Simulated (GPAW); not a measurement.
# Bands by layer and vacuum level of the (111) face of bcc Li (18-atom slab), part 3 of 4

Wanted: the bands by layer, the work function or ionisation potential, and valence spectra of the (111) face of bcc Li (18-atom slab).

GPAW 26.7.0; DFT, PBEsol, PAW datasets of GPAW, plane waves, scalar-relativistic.

So far, work function, upper face (eV): step 3 (relaxation) 2.88.

**4. Bands by layer**

The main run: bands along the zone's path, each state's share in the top and middle regions, the DOS and the planar potential.

The input, run.py:

```python
import json
import numpy as np
from ase import Atoms
from ase.parallel import paropen
from gpaw import GPAW, PW, FermiDirac, Mixer, MixerDif, setup_paths

setup_paths.insert(0, '.')
atoms = Atoms(['Li', 'Li', 'Li', 'Li', 'Li', 'Li', 'Li', 'Li', 'Li', 'Li', 'Li', 'Li', 'Li', 'Li', 'Li', 'Li', 'Li', 'Li'],
              cell=[[4.9629, 0.0, 0.0], [2.48145, 4.297997, 0.0], [0.0, 0.0, 30.22181]],
              scaled_positions=[[0.0, 0.0, 0.781772], [0.333333, 0.333333, 0.742259], [0.666667, 0.666667, 0.721297], [-0.0, -0.0, 0.684913], [0.333333, 0.333333, 0.64681], [0.666667, 0.666667, 0.619004], [0.0, 0.0, 0.583801], [0.333333, 0.333333, 0.550281], [0.666667, 0.666667, 0.51676], [0.0, 0.0, 0.48324], [0.333333, 0.333333, 0.449719], [0.666667, 0.666667, 0.416199], [0.0, 0.0, 0.380999], [0.333333, 0.333333, 0.353192], [0.666667, 0.666667, 0.315088], [0.0, 0.0, 0.278701], [0.333333, 0.333333, 0.257737], [0.666667, 0.666667, 0.218226]],
              pbc=(True, True, True))
params = dict(mode=PW(500),
              xc='PBEsol',
              kpts={'size': (12, 12, 1), 'gamma': True},
              occupations=FermiDirac(0.05),
              nbands=-23,
              maxiter=200,
              txt='gs.txt',
              mixer=Mixer(0.05, 8, 80))
atoms.calc = calc = GPAW(**params)
atoms.get_potential_energy()
ef = calc.get_fermi_level()
nk, ns = len(calc.get_ibz_k_points()), calc.get_number_of_spins()
out = dict(free=atoms.get_potential_energy(force_consistent=True), ef=ef, nel=calc.get_number_of_electrons(), cell=atoms.cell[:], frac=atoms.get_scaled_positions(wrap=False),
           eig=[[calc.get_eigenvalues(k, s) for k in range(nk)] for s in range(ns)], forces=atoms.get_forces(apply_constraint=False))
out['v'] = calc.get_electrostatic_potential().mean(axis=(0, 1))
out['site_potential'] = calc.get_atomic_electrostatic_potentials()
dos = calc.dos(shift_fermi_level=False)
e = ef + np.arange(-30, 12, 0.05)
out['e'], out['dos'] = e - ef, dos.raw_dos(e, width=0.15)
kpts = [[-0.333333, 0.333333, 0.0], [-0.375, 0.3125, 0.0], [-0.416667, 0.291667, 0.0], [-0.458333, 0.270833, 0.0], ..., [-0.354167, 0.291667, 0.0]]  # list cut here
bands = calc.fixed_density(kpts=kpts, symmetry='off', txt='bands.txt', convergence={'bands': -5})
out['band_e'] = [[bands.get_eigenvalues(k, s) for k in range(len(kpts))] for s in range(ns)]
bands.write('bands.gpw', mode='all')
with paropen('out.json', 'w') as f:
    json.dump(out, f, default=lambda a: a.tolist())
```

On the command line:

```sh
> gpaw-setup -f PBEsol Li > setup.log
> OMP_NUM_THREADS=1 mpirun -n 4 gpaw python run.py > run.log
```

Numbers of over 12 decimals in the logs are rounded to 6 here.

What it wrote:

```text
__  _  _
 | _ |_)|_||  |
 |__||  | ||/\| - 26.7.0

units:  Angstrom and eV
cores:  4
OpenMP: True

Versions:

Paths:

Git-hashes:

OMP_NUM_THREADS: 1

Environment variables:
  GPAW_CPUPY:          False
  GPAW_DEBUG:          False
  GPAW_MPI_BACKEND:    cgpaw
  GPAW_MPI_OPTIONS:    None
  GPAW_NO_C_EXTENSION: False
  GPAW_NO_GPU_MPI:     False
  GPAW_TRACE:          False
  GPAW_USE_GPUS:       False

Input parameters:
  mode=PW(ecut=500.0),
  kpts=MonkhorstPack(size=(12, 12, 1), gamma=True),
  maxiter=200,
  mixer=Pulay(name='pulay', nmaxold=8, beta=0.05, weight=80, sigma=0.015, g_ss=None),
  nbands=-23,
  occupations=Occupations(name='fermi-dirac', width=0.05, fixmagmom=False),
  xc=XC(name='PBEsol')

Diagonalizing LCAO Hamiltonian
Converting LCAO to pw mode

       Li
              Li     Li

       Li
              Li     Li

       Li     Li
                     Li

       Li
              Li     Li

       Li     Li
                     Li

       Li     Li
                     Li

Atoms  # Å, Bohr magnetons
|    | symbol |        x |        y |         z |    initial magnetic moments |
|----|--------|----------|----------|-----------|-----------------------------|
|  0 |     Li | 0.000000 | 0.000000 | 23.626565 | ( 0.0000,  0.0000,  0.0000) |
|  1 |     Li | 2.481448 | 1.432664 | 22.432410 | ( 0.0000,  0.0000,  0.0000) |
|  2 |     Li | 4.962902 | 2.865333 | 21.798901 | ( 0.0000,  0.0000,  0.0000) |
|  3 |     Li | 0.000000 | 0.000000 | 20.699311 | ( 0.0000,  0.0000,  0.0000) |
|  4 |     Li | 2.481448 | 1.432664 | 19.547769 | ( 0.0000,  0.0000,  0.0000) |
|  5 |     Li | 4.962902 | 2.865333 | 18.707421 | ( 0.0000,  0.0000,  0.0000) |
|  6 |     Li | 0.000000 | 0.000000 | 17.643523 | ( 0.0000,  0.0000,  0.0000) |
|  7 |     Li | 2.481448 | 1.432664 | 16.630488 | ( 0.0000,  0.0000,  0.0000) |
|  8 |     Li | 4.962902 | 2.865333 | 15.617423 | ( 0.0000,  0.0000,  0.0000) |
|  9 |     Li | 0.000000 | 0.000000 | 14.604387 | ( 0.0000,  0.0000,  0.0000) |
| 10 |     Li | 2.481448 | 1.432664 | 13.591322 | ( 0.0000,  0.0000,  0.0000) |
| 11 |     Li | 4.962902 | 2.865333 | 12.578287 | ( 0.0000,  0.0000,  0.0000) |
| 12 |     Li | 0.000000 | 0.000000 | 11.514479 | ( 0.0000,  0.0000,  0.0000) |
| 13 |     Li | 2.481448 | 1.432664 | 10.674102 | ( 0.0000,  0.0000,  0.0000) |
| 14 |     Li | 4.962902 | 2.865333 |  9.522530 | ( 0.0000,  0.0000,  0.0000) |
| 15 |     Li | 0.000000 | 0.000000 |  8.422849 | ( 0.0000,  0.0000,  0.0000) |
| 16 |     Li | 2.481448 | 1.432664 |  7.789279 | ( 0.0000,  0.0000,  0.0000) |
| 17 |     Li | 4.962902 | 2.865333 |  6.595185 | ( 0.0000,  0.0000,  0.0000) |

Unit cell  # Å
| periodic |        x |        y |         z |   lengths |    angles |
|----------|----------|----------|-----------|-----------|-----------|
|      yes | 4.962900 | 0.000000 |  0.000000 |  4.962900 | 90.000000 |
|      yes | 2.481450 | 4.297997 |  0.000000 |  4.962900 | 90.000000 |
|      yes | 0.000000 | 0.000000 | 30.221810 | 30.221810 | 59.999997 |

Number of symmetries: 1
Symmetry operations  # r_c * U_cc + t_c -> r_c
|   | kind |            matrix            |
|---|------|------------------------------|
| 0 |  E   |  1, 0, 0,  0, 1, 0,  0, 0, 1 |

BZ-sampling:
  Number of BZ points: 144
  Number of IBZ points: 74

  Monkhorst-Pack size: [12, 12, 1]
  Monkhorst-Pack shift: [0.041667, 0.041667, 0.0]

K-points  # in reciprocal-cell coordinates
|     |                                coordinates |     weight |
|-----|--------------------------------------------|------------|
|   0 | ( -0.00000000,  -0.00000000,   0.00000000) | 0.00694444 |
|   1 | ( -0.00000000,   0.08333333,   0.00000000) | 0.01388889 |
|   2 | ( -0.00000000,   0.16666667,   0.00000000) | 0.01388889 |
|   3 | ( -0.00000000,   0.25000000,   0.00000000) | 0.01388889 |
|   4 | ( -0.00000000,   0.33333333,   0.00000000) | 0.01388889 |
|   5 | ( -0.00000000,   0.41666667,   0.00000000) | 0.01388889 |
|   6 | ( -0.00000000,   0.50000000,   0.00000000) | 0.00694444 |
|   7 | (  0.08333333,  -0.41666667,   0.00000000) | 0.01388889 |
|   8 | (  0.08333333,  -0.33333333,   0.00000000) | 0.01388889 |
|   9 | (  0.08333333,  -0.25000000,   0.00000000) | 0.01388889 |
| ... |                                            |            |
|  73 | (  0.50000000,   0.50000000,   0.00000000) | 0.00694444 |

Plane wave coefficients: 16485
Cutoff: 500.0 eV

Spin-components: 1 (collinear spins)
Bands:           32
Projectors:      90
Spin-degeneracy: 2
Datatype:        complex128

  Storage: CPU
  Wave functions: 615_035_904 bytes (153_758_976 per core)
  Projectors: 615_035_904 bytes (153_758_976 per core)

Parallelization:
  kpt:    4
  domain: 1
  band:   1

Density:
  Valence electrons: 18.0
  Components: 1
  Grid points: [ 27  27 160]
  Charge: 0.0  # |e|

Potential:
  Grid points: [ 27  27 160]

species:
  Li:
    name:    Lithium
    Z:       3.0
    valence: 1
    core:    2
    charge:  0.0  # [|e|]
    compensation charges:
      type: gauss
      rc: 0.33  # [Å]
      lmax: 2
    cutoffs:
      filter: 1.91  # [Å]
      core: 2.55  # [Å]
    projectors
    | kind |    occ | energy [eV] | rcut [Å] |
    |------|--------|-------------|----------|
    |   2s |  1.000 |      -2.822 |    1.058 |
    |   2p |  0.000 |      -1.056 |    1.058 |
    |    s |        |      24.389 |    1.058 |
    |    p |        |      26.155 |    1.058 |
    |    d |        |       0.000 |    1.058 |

    Using partial waves for Li as LCAO basis

Reference energy: -3618.645717  # eV

eigensolver:
  PPCG
  Converge bands: occupied
  niter=2

density mixing:
  Pulay-Mixer
  Linear mixing parameters: 0.05
  Old densities: 8
  Fourier metric: weight=80, sigma=0.015

occupation numbers:
  Fermi-Dirac:
    width: 0.0500  # eV

poisson solver:
  ecut: 4000.0  # eV

xc functional:
  name: PBEsol with 2 nearest neighbor stencil

Initialization done in: 9.988 s

convergence criteria:
- Maximum [total energy] change in last 3 cyles: 0.0005 eV / valence electron
- Maximum integral of absolute [dens]ity change: 0.0001 electrons / valence electron
- Maximum integral of absolute [eigenst]ate change: 4e-08 eV^2 / valence electron
maximum number of iterations: 200

SCF iterations
|iter     |     time |      energy | eigst |  dens |
|---------|----------|-------------|-------|-------|
|iter:   1|       0s |  -34.977108 | -0.13 |       |
|iter:   2|      28s |  -34.442476 | -1.25 | -0.74 |
|iter:   3|      55s |  -34.213859 | -2.52 | -0.79 |
|iter:   4|      82s |  -33.932294 | -2.96 | -0.94 |
|iter:   5|     109s |  -33.993068 | -3.16 | -1.10 |
|iter:   6|     136s |  -33.878776 | -3.56 | -1.07 |
|iter:   7|     162s |  -33.854535 | -4.01 | -1.26 |
|iter:   8|     188s |  -33.870735 | -3.09 | -1.37 |
|iter:   9|     214s |  -33.873691 | -3.44 | -1.51 |
|iter:  10|     241s |  -33.870318c| -4.25 | -1.75 |
|iter:  11|     266s |  -33.868936c| -4.28 | -1.93 |
|iter:  12|     290s |  -33.869193c| -4.81 | -2.51 |
|iter:  13|     314s |  -33.869213c| -6.31 | -2.83 |
|iter:  14|     337s |  -33.869253c| -6.33 | -2.87 |
|iter:  15|     360s |  -33.869262c| -7.12 | -3.15 |
|iter:  16|     383s |  -33.869262c| -8.17c| -3.31 |
|iter:  17|     399s |  -33.869264c| -7.61c| -3.44 |
|iter:  18|     422s |  -33.869269c| -7.68c| -3.57 |
|iter:  19|     445s |  -33.869271c| -7.87c| -3.69 |
|iter:  20|     468s |  -33.869272c| -8.26c| -3.74 |
|iter:  21|     484s |  -33.869272c| -7.76c| -4.01c|

Converged in 21 steps
SCF loop duration: 510.606 s (24.315 s/step)
Energy contributions relative to reference atoms: (reference = -3618.645717)

Energy contributions:
  Kinetic:          29.383869
  Coulomb:         -26.285223
  Zero:             -0.004789
  External:          0.000000
  Xc:              -36.927989
  Entropy:          -0.070280
  Spinorbit:         0.000000
  ----------------------------
  Free energy:     -33.904412
  Extrapolated:    -33.869272

dipole moment: (-25.630908, -14.798010, 0.000440)  # |e|*Ang

Fermi level: -0.967
Eigenvalues  # (at kpt = [-0.000, -0.000, 0.000])
| band index |      eig [eV] | occ [0-2] |
|------------|---------------|-----------|
|          0 |        -4.387 |     2.000 |
|          1 |        -4.182 |     2.000 |
|          2 |        -3.829 |     2.000 |
|          3 |        -3.330 |     2.000 |
|          4 |        -2.691 |     2.000 |
|          5 |        -2.011 |     2.000 |
|          6 |        -1.282 |     1.996 |
|          7 |        -0.410 |     0.000 |
|          8 |         0.336 |     0.000 |
|          9 |         1.135 |     0.000 |
|         10 |         1.316 |     0.000 |
|         11 |         1.316 |     0.000 |
|         12 |         1.390 |     0.000 |
|         13 |         1.390 |     0.000 |
|         14 |         1.529 |     0.000 |
|        ... |               |           |
|         31 |         3.477 |     0.000 |

No gap
No difference between direct/indirect transitions

Forces  # eV/Ang
|        x |        y |        z |
|----------|----------|----------|
| -0.00000 | -0.00000 |  0.00742 |  # Li   0
|  0.00001 |  0.00000 | -0.01963 |  # Li   1
| -0.00001 | -0.00000 | -0.03859 |  # Li   2
| -0.00000 | -0.00000 | -0.03125 |  # Li   3
|  0.00000 |  0.00000 |  0.03644 |  # Li   4
| -0.00001 | -0.00000 |  0.00044 |  # Li   5
| -0.00000 | -0.00000 | -0.00604 |  # Li   6
|  0.00000 |  0.00000 | -0.06831 |  # Li   7
| -0.00000 | -0.00000 |  0.04716 |  # Li   8
|  0.00000 |  0.00000 | -0.04710 |  # Li   9
|  0.00000 |  0.00000 |  0.06834 |  # Li  10
| -0.00000 | -0.00000 |  0.00604 |  # Li  11
| -0.00000 | -0.00000 | -0.00055 |  # Li  12
|  0.00000 |  0.00000 | -0.03654 |  # Li  13
| -0.00000 | -0.00000 |  0.03122 |  # Li  14
| -0.00000 | -0.00000 |  0.03866 |  # Li  15
|  0.00001 |  0.00000 |  0.01970 |  # Li  16
| -0.00000 | -0.00000 | -0.00746 |  # Li  17

Force computation time: 4.367  # s

timing:  # [seconds]
  Total:  680.631  # ━━━━━━━━━━━━━━━━━━━━━━━━━━━━━━━━━━━━━━━━━━━━━━━━━━━━━━━━
  Init:     9.560  # ━
  SCF:    510.606  # ━━━━━━━━━━━━━━━━━━━━━━━━━━━━━━━━━━━━━━━━━━
  Forces:   4.367  # ╸

Max RSS: 853.594  # MiB
```

It took 11 min on 4 MPI ranks of Arm Neoverse V1, shared host.

This step gave:

| Item | Value |
| --- | --- |
| Fermi energy | -0.9673 eV |
| work function, upper face | 2.905 eV |
| work function, lower face | 2.905 eV |
| DOS at the Fermi level | 8.666 states/eV/cell |

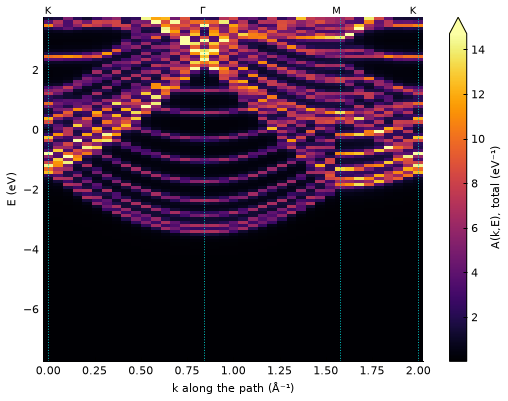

A(k,E), total over k along the path and E. Zero: Fermi level.

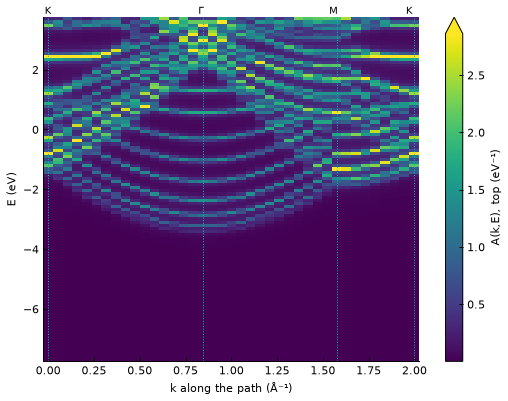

A(k,E), top over k along the path and E. Zero: Fermi level.

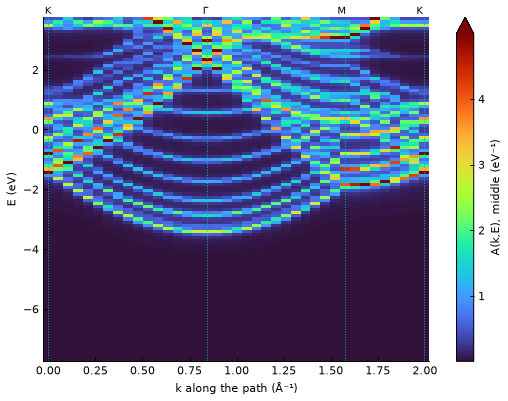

A(k,E), middle over k along the path and E. Zero: Fermi level.

(Part 3 of 4 ends here.)

[Logs are printed without paths, hosts, clocks, repeated set-up lines and the standing remarks that a program may print on its own settings, such as how far it seeks lower states.]

[Hosts, paths, dates, database ids (printed as entryN), source tags and the programs' standing remarks are cut or masked in the printed files.]

[Maps of the electrostatic potential energy from the unnamed code leave out the sawtooth potential of an applied field or a dipole correction, so their vacuum need not be flat; work functions include it.]
